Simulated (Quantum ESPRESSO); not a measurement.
# Vibrational modes of LiBr

LiBr (space group P6₃mc, No. 186), a = 4.047 Å and c = 6.484 Å. Drawn are three of the zone-centre modes. The arrows give direction and relative size of each atom's displacement. Modes computed with LDA in Quantum ESPRESSO by linear response (a plane-wave cutoff of 680 eV and 6 × 6 × 4 k-points), at the computed lattice constants.

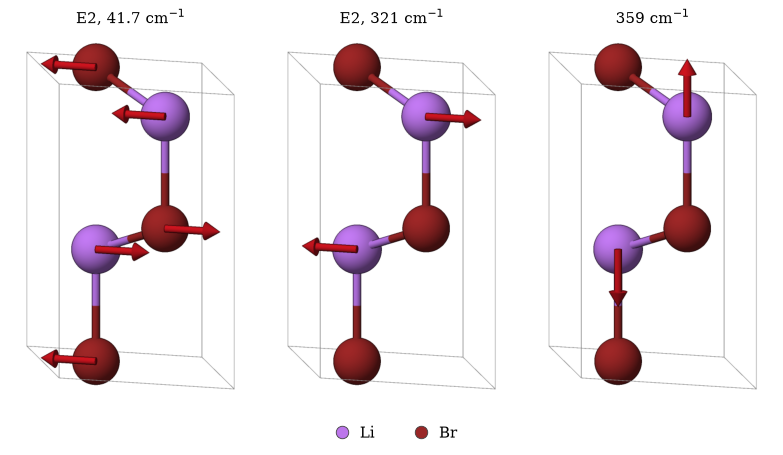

- The E2 mode at 41.7 cm⁻¹ is twofold, so the motion can also point elsewhere; in it Br has 92 % of the kinetic energy.
- The E2 mode at 321 cm⁻¹ is twofold, so the motion can also point elsewhere; in it Li has 92 % of the kinetic energy.
- The mode at 359 cm⁻¹: Li has 99 % of the kinetic energy.

This is not the usual form of LiBr, which has the space group Fm3̄m.

Measured cost of this study's runs, whether or not they are used above (LDA, LiBr, 4 atoms, k-mesh 6×6×4, cutoff 50 Ry), all on 4 MPI ranks of Arm Neoverse V2, shared host:

| program | run | wall time |
| --- | --- | --- |
| Quantum ESPRESSO's pw.x | SCF | 5.7 s |
| Quantum ESPRESSO's ph.x | phonons by linear response | 2.9 min |

Each time is that of one step. Some steps read the files of earlier runs, which need not all be listed here.

[This study's Quantum ESPRESSO runs used version 7.5.]
